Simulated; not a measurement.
**AlP2H (singlet): one geometry, many settings at a displaced geometry (v1)**

What do other methods and options give for AlP2H (singlet) at this geometry, and how long do they take?

Method: the settings change from run to run; program: unnamed code, Gaussian basis.

18 further runs of the same task are left out: 8 that didn't finish, 10 set aside as unsound or not needed.

## (1) The geometry

The geometry is a PBE0/def2-TZVP stationary point (not a proven minimum) with its atoms shifted at random (size 0.040 Å).

4 atoms, charge 0, spin multiplicity 1.

Atoms are counted from 1 here; the program's logs count them from 0.

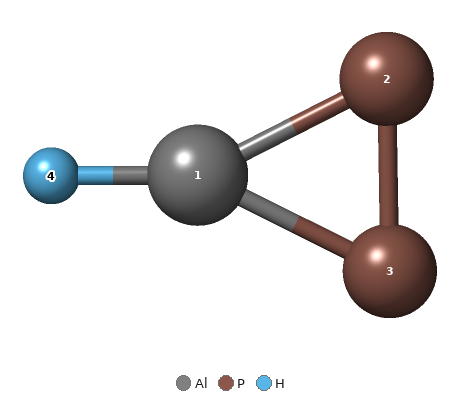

The structure; aluminium grey, phosphorus brown, hydrogen blue; atoms are numbered from 1 in the order of the file.

As a file:

```mol
AlHP2
  3D, bonds by distance, orders not assigned

  4  4  0  0  0  0  0  0  0  0999 V2000
   -0.0153   -0.0091    1.3701 Al  0  0
   -0.0162    1.0222   -0.6229 P   0  0
    0.0318   -1.0134   -0.6655 P   0  0
   -0.0710   -0.0287    2.9154 H   0  0
  1  2  8  0
  1  3  8  0
  1  4  8  0
  2  3  8  0
M  END
```

## (2) MP2 on RHF/6-31++G**

in.yaml reads:

```yaml
crystal:
  periodic: [false, false, false]
  atoms:
    - {symbol: Al, position_ang: [-0.015321, -0.009087, 1.370055]}
    - {symbol: P, position_ang: [-0.016154, 1.022208, -0.622864]}
    - {symbol: P, position_ang: [0.031810, -1.013358, -0.665477]}
    - {symbol: H, position_ang: [-0.070967, -0.028734, 2.915421]}
basis:
  gaussian: {orbitals: "6-31++G**"}
magnetization: {spin_polarized: false}
correlation: {method: mp2, electrons: outside_noble_gas}
output: {forces: true}
```

The run is started by

```
$ dft run in.yaml --threads 1 --pin off --events-out ev --progress --plain --max-ram 2393MiB
```

Output:

```text
Functional definition: HF
  name "HF"
  cite "Fock, Z. Phys. 61, 126 (1930) doi:10.1007/BF01340294"
  parent pbe
  exchange = exact_x
  correlation = 0
628 factors; integrals over basis functions are off by at most 1.4e-3 eV
mean field evaluation 1: about -25139.9006 eV, gradient 1.2e1 eV
mean field evaluation 2: about -25139.9536 eV, gradient 1.2e1 eV
mean field evaluation 4: about -25140.8163 eV, gradient 1.7e0 eV
mean field evaluation 8: about -25140.8345 eV, gradient 7.0e-4 eV
mean field -25140.83451592 eV, -923.9086273902 hartree, gradient 3.3e-6 eV, S^2 0.000000; 0 other end points of the search recorded, 0 dependent functions left out; unrestricted orbitals would lower it
15 core orbitals not correlated: weight in the atoms' cores, before any rotation towards them, 1.000 or more for the frozen orbitals, at most 0.000 for the correlated occupied ones
reference -25140.83451592 eV, -923.9086273902 hartree; 7, 7 occupied and 53, 53 virtual orbitals, 628 factors
second order -7.31703345 eV of doubles, -0.00000000 eV of singles
the calculation of the forces begins
mean field evaluation 16: about -25140.7712 eV, gradient 2.4e-1 eV
Total energy: -25148.15154937 eV, -924.1775234098 hartree
Atom 0 at    -0.015321    -0.009087     1.370055 Å, force    -0.023067    -0.154544    -0.460359 eV/Å
Atom 1 at    -0.016154     1.022208    -0.622864 Å, force    -0.035025     1.852868     0.002092 eV/Å
Atom 2 at     0.031810    -1.013358    -0.665477 Å, force     0.044085    -1.689402     0.264797 eV/Å
Atom 3 at    -0.070967    -0.028734     2.915421 Å, force     0.014007    -0.008922     0.193470 eV/Å
Dipole moment:     0.004162    -0.001611     0.438245 e Å
```

Wall time 7.5 s (1 thread of Intel Xeon at 2.50GHz, shared host).

## (3) HF/6-31++G**

in.yaml: that of step 2 with these lines changed.

```diff
@@ -8,5 +8,5 @@
 basis:
-  gaussian: {orbitals: "6-31++G**"}
+  gaussian: {orbitals: "6-31++G**", fitting: {mean_field: def2-universal-jkfit}}
 magnetization: {spin_polarized: false}
-correlation: {method: mp2, electrons: outside_noble_gas}
-output: {forces: true}
+hamiltonian: {xc: hf}
+output: {orbitals: {seedname: orbitals}}
```

Same command.

Output:

```text
Functional definition: HF
  name "HF"
  cite "Fock, Z. Phys. 61, 126 (1930) doi:10.1007/BF01340294"
  parent pbe
  exchange = exact_x
  correlation = 0
402 factors; integrals over basis functions are off by at most 3.6e-1 eV
mean field evaluation 1: about -25139.9579 eV, gradient 1.2e1 eV
mean field evaluation 2: about -25140.7197 eV, gradient 4.4e0 eV
mean field evaluation 4: about -25140.8324 eV, gradient 2.5e-1 eV
mean field -25140.83354322 eV, -923.9085916444 hartree, gradient 2.1e-5 eV, S^2 0.000000; 0 other end points of the search recorded, 0 dependent functions left out
reference -25140.83354322 eV, -923.9085916444 hartree; 22, 22 occupied and 53, 53 virtual orbitals, 402 factors
Total energy: -25140.83354322 eV, -923.9085916444 hartree
```

Wall time 3.1 s (1 thread of Intel Xeon at 2.50GHz, shared host).

## (4) CCSD/cc-pVDZ

in.yaml: that of step 3 with these lines changed.

```diff
@@ -8,5 +8,5 @@
 basis:
-  gaussian: {orbitals: "6-31++G**", fitting: {mean_field: def2-universal-jkfit}}
+  gaussian: {orbitals: cc-pVDZ}
 magnetization: {spin_polarized: false}
-hamiltonian: {xc: hf}
-output: {orbitals: {seedname: orbitals}}
+hamiltonian: {xc: {name: PBE0}}
+correlation: {method: ccsd, electrons: all, diis_vectors: 4}
```

Same command.

Output:

```text
Functional definition: PBE0
  name "PBE0"
  cite "Adamo & Barone, J. Chem. Phys. 110, 6158 (1999) doi:10.1063/1.478522"
  cite "Perdew, Burke & Ernzerhof, Phys. Rev. Lett. 77, 3865 (1996) doi:10.1103/PhysRevLett.77.3865"
  parent pbe
  parameter a = 0.25
  parameter kappa = 0.804
  parameter beta = 0.06672455060314922
  exchange = (1 - a)*pbe_x(kappa = kappa, mu = beta*pi^2/3) + a*exact_x
  correlation = pbe_c(beta = beta)
609 factors; integrals over basis functions are off by at most 1.2e-3 eV
mean field evaluation 1: about -25179.1251 eV, gradient 1.4e1 eV
mean field evaluation 2: about -25179.2760 eV, gradient 1.4e1 eV
mean field evaluation 4: about -25180.0203 eV, gradient 2.8e0 eV
mean field evaluation 8: about -25180.0572 eV, gradient 2.7e-2 eV
mean field evaluation 16: about -25180.0572 eV, gradient 9.1e-6 eV
mean field -25180.05721220 eV, -925.3500348924 hartree, gradient 2.5e-6 eV, S^2 0.000000; 0 other end points of the search recorded, 0 dependent functions left out
reference -25141.90951277 eV, -923.9481327961 hartree; 22, 22 occupied and 37, 37 virtual orbitals, 609 factors
second order -8.56217400 eV of doubles, -0.29559996 eV of singles
cycle   1  -8.90680713 eV  change   -5.4e-2 eV  update   8.8e-2
cycle   2  -9.20860165 eV  change   -3.0e-1 eV  update   2.9e-2
cycle   3  -9.27739273 eV  change   -6.9e-2 eV  update   1.1e-2
cycle   4  -9.27643620 eV  change    9.6e-4 eV  update   2.9e-3
cycle   5  -9.27748498 eV  change   -1.0e-3 eV  update   1.1e-3
cycle   6  -9.27717627 eV  change    3.1e-4 eV  update   3.6e-4
cycle   7  -9.27725796 eV  change   -8.2e-5 eV  update   1.6e-4
cycle   8  -9.27724924 eV  change    8.7e-6 eV  update   5.1e-5
Total energy: -25151.18676201 eV, -924.2890654173 hartree
```

Wall time 16 s (1 thread of Intel Xeon at 2.50GHz, shared host).

From the report: correlation -9.2772 eV; T1 0.007; largest double amplitude 0.12. The orbitals are Kohn-Sham ones, so correlation energy and T1 don't compare with those on Hartree-Fock orbitals.

## (5) CCSD(T) on UHF/STO-3G

in.yaml: that of step 4 with these lines changed.

```diff
@@ -8,5 +8,5 @@
 basis:
-  gaussian: {orbitals: cc-pVDZ}
-magnetization: {spin_polarized: false}
-hamiltonian: {xc: {name: PBE0}}
-correlation: {method: ccsd, electrons: all, diis_vectors: 4}
+  gaussian: {orbitals: STO-3G}
+magnetization: {spin_polarized: true, initial_magnetization: 0}
+correlation: {method: ccsd_t, electrons: valence}
+scf: {omitted_lower_state_checks: [cluster_reference]}
```

Same command.

Output:

```text
Functional definition: HF
  name "HF"
  cite "Fock, Z. Phys. 61, 126 (1930) doi:10.1007/BF01340294"
  parent pbe
  exchange = exact_x
  correlation = 0
these checks for a lower state are left out or cut short: cluster_reference
300 factors; integrals over basis functions are off by at most 3.1e-5 eV
mean field evaluation 1: about -24851.5836 eV, gradient 1.1e1 eV
mean field evaluation 2: about -24851.6005 eV, gradient 1.1e1 eV
mean field evaluation 4: about -24852.9266 eV, gradient 9.2e-1 eV
mean field evaluation 8: about -24852.9428 eV, gradient 6.1e-3 eV
mean field evaluation 16: about -24853.3932 eV, gradient 2.2e-2 eV
mean field evaluation 32: about -24853.3932 eV, gradient 1.6e-6 eV
mean field -24853.39318756 eV, -913.3453534078 hartree, gradient 2.5e-6 eV, S^2 0.632569; 7 other end points of the search recorded, 0 dependent functions left out
15 core orbitals not correlated: weight in the atoms' cores, before any rotation towards them, 0.999 or more for the frozen orbitals, at most 0.000 for the correlated occupied ones
reference -24853.39318756 eV, -913.3453534078 hartree; 7, 7 occupied and 6, 6 virtual orbitals, 300 factors
second order -2.49318093 eV of doubles, -0.00000000 eV of singles
cycle   1  -2.91358427 eV  change   -4.2e-1 eV  update   1.2e-1
cycle   2  -3.33714755 eV  change   -4.2e-1 eV  update   7.2e-2
cycle   3  -3.59174140 eV  change   -2.5e-1 eV  update   5.2e-2
cycle   4  -3.82072701 eV  change   -2.3e-1 eV  update   3.4e-2
cycle   5  -3.85012083 eV  change   -2.9e-2 eV  update   1.3e-2
cycle   6  -3.87980268 eV  change   -3.0e-2 eV  update   4.9e-3
cycle   7  -3.88268539 eV  change   -2.9e-3 eV  update   2.0e-3
cycle   8  -3.88252823 eV  change    1.6e-4 eV  update   7.9e-4
cycle   9  -3.88330559 eV  change   -7.8e-4 eV  update   3.2e-4
cycle  10  -3.88317863 eV  change    1.3e-4 eV  update   1.2e-4
cycle  11  -3.88312947 eV  change    4.9e-5 eV  update   4.8e-5
cycle  12  -3.88316450 eV  change   -3.5e-5 eV  update   1.6e-5
cycle  13  -3.88313930 eV  change    2.5e-5 eV  update   6.7e-6
cycle  14  -3.88312878 eV  change    1.1e-5 eV  update   2.7e-6
perturbative correction -0.12147256 eV, -0.0044640344 hartree
Total energy: -24857.39778890 eV, -913.4925197929 hartree
Checks for a lower state left out: cluster_reference
```

It took 6 s on 1 thread of Intel Xeon at 2.50GHz, shared host.

From the report: ⟨S²⟩ of the determinant 0.633 (pure singlet: 0.00); correlation -4.0046 eV; T1 0.091; largest double amplitude 0.24. The determinant is far from a pure spin state, so its energy mixes those of several spin states (harmless only where they are near-degenerate, as at dissociation).

## (6) MP2 on UHF/def2-SVP

in.yaml: that of step 5 with these lines changed.

```diff
@@ -8,5 +8,4 @@
 basis:
-  gaussian: {orbitals: STO-3G}
+  gaussian: {orbitals: def2-SVP}
 magnetization: {spin_polarized: true, initial_magnetization: 0}
-correlation: {method: ccsd_t, electrons: valence}
-scf: {omitted_lower_state_checks: [cluster_reference]}
+correlation: {method: mp2, electrons: outside_noble_gas}
```

Same command.

Output:

```text
Functional definition: HF
  name "HF"
  cite "Fock, Z. Phys. 61, 126 (1930) doi:10.1007/BF01340294"
  parent pbe
  exchange = exact_x
  correlation = 0
525 factors; integrals over basis functions are off by at most 1.5e-3 eV
mean field evaluation 1: about -25133.4435 eV, gradient 7.8e0 eV
mean field evaluation 2: about -25133.4496 eV, gradient 7.8e0 eV
mean field evaluation 4: about -25134.1798 eV, gradient 1.1e0 eV
mean field evaluation 8: about -25134.1940 eV, gradient 8.4e-3 eV
mean field evaluation 16: about -25134.2059 eV, gradient 1.1e-2 eV
mean field evaluation 32: about -25134.1890 eV, gradient 3.9e-1 eV
mean field -25134.20594510 eV, -923.6650319056 hartree, gradient 3.6e-6 eV, S^2 0.145489; 8 other end points of the search recorded, 0 dependent functions left out
15 core orbitals not correlated: weight in the atoms' cores, before any rotation towards them, 1.000 or more for the frozen orbitals, at most 0.000 for the correlated occupied ones
reference -25134.20594510 eV, -923.6650319056 hartree; 7, 7 occupied and 37, 37 virtual orbitals, 525 factors
second order -7.31236115 eV of doubles, -0.00000000 eV of singles
Total energy: -25141.51830624 eV, -923.9337562213 hartree
```

Wall time 13 s (1 thread of Intel Xeon at 2.50GHz, shared host).

From the report: ⟨S²⟩ of the determinant 0.145 (pure singlet: 0.00).

(Continued in part 2 of 2.)
